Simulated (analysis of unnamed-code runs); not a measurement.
# A hopping polaron: hole on O in BiClO

In BiClO (P4/nmm) one electron was removed, and the hole traps itself on an O atom with the lattice distorted round it. The picture follows the energy (PBEsol+U, 72 atoms) while all atoms move in a straight line from the structure with the hole on one atom to that with it on another, 2.8 Å away, keeping the lowest state found at each point.

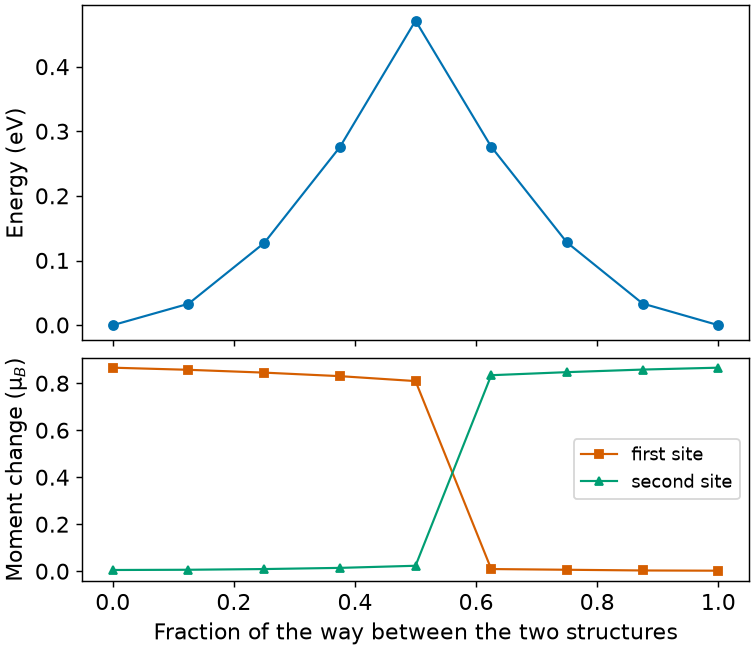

The energy rises to about 0.47 eV, where the state with the hole on the first atom crosses that with it on the second, 0.50 of the way along, and both ends are alike. At the start the hole sits on the first O atom, whose moment differs from that in the host by 0.87 μB; at the end it sits on the second. The straight line between the structures isn't the lowest path, and only a few of its points were run, so this is a rough figure for the barrier. Both the trapping and the barrier depend on the U that was chosen.

Values given without a source come from calculations.

Wall times in the study that this comes from, which may hold more runs than are used here (BiClO, 72 atoms, k-mesh 1×1×1, cutoff 420 eV), all on 4 threads of Intel Xeon Platinum 8375C at 2.90GHz (Ice Lake), shared host:

| run | level | charge | runs | wall time |
| --- | --- | --- | --- | --- |
| relaxation of atoms | PBEsol+U | 0 | 1 | 49 s |
| relaxation of atoms | PBEsol+U, spin-polarised | +1 | 2 | 15 to 16 min each |
| SCF, from a saved state | PBEsol+U, spin-polarised | +1 | 10 | 41 s to 2 min each |
| SCF | PBEsol+U, spin-polarised | +1 | 1 | 1.7 min |

Each time is that of one step. Some steps read the files of earlier runs, which need not all be listed here.
